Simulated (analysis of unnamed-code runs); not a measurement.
# A hopping polaron: electron on Mn in SrMnO₃

In SrMnO₃ (P6₃mc) one electron was added, which traps itself on a Mn atom with the lattice distorted round it. The picture follows the energy (PBEsol+U, 80 atoms) while all atoms move in a straight line from the structure with the electron on one atom to that with it on another, 3.7 Å away, keeping the lowest state found at each point.

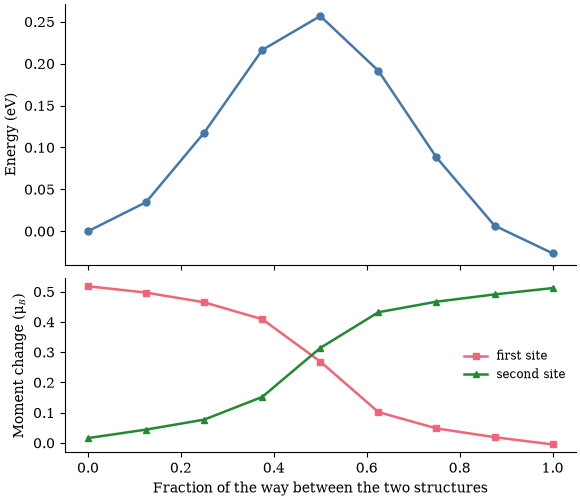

The energy rises to 0.26 eV halfway and the end lies 0.03 eV below the start. At the start the electron sits on the first Mn atom, whose moment differs from that in the host by 0.52 μB; at the end it sits on the second. At the top both atoms share it (0.27 and 0.31 μB). The straight line between the structures isn't the lowest path, and only a few of its points were run, so this is a rough figure for the barrier. Both the trapping and the barrier depend on the U that was chosen.

Unless a measurement is named, the values are calculated.

Wall times in the study that this comes from, which may hold more runs than are used here (PBEsol+U, spin-polarised, SrMnO3, cutoff 420 eV), all on 8 threads of Arm Neoverse V2, shared host:

| run | atoms | charge | k-mesh | runs | wall time |
| --- | --- | --- | --- | --- | --- |
| cell relaxation | 20 | 0 | 6×6×3 | 1 | 1.8 min |
| relaxation of atoms | 80 | 0 | 1×1×1 | 1 | 1.9 min |
| relaxation of atoms | 80 | -1 | 1×1×1 | 2 | 5.7 to 8 min each |
| SCF, from a saved state | 80 | -1 | 1×1×1 | 10 | 22 to 33 s each |
| SCF | 80 | -1 | 1×1×1 | 1 | 32 s |

Each time is that of one step. Some steps read the files of earlier runs, which need not all be listed here.
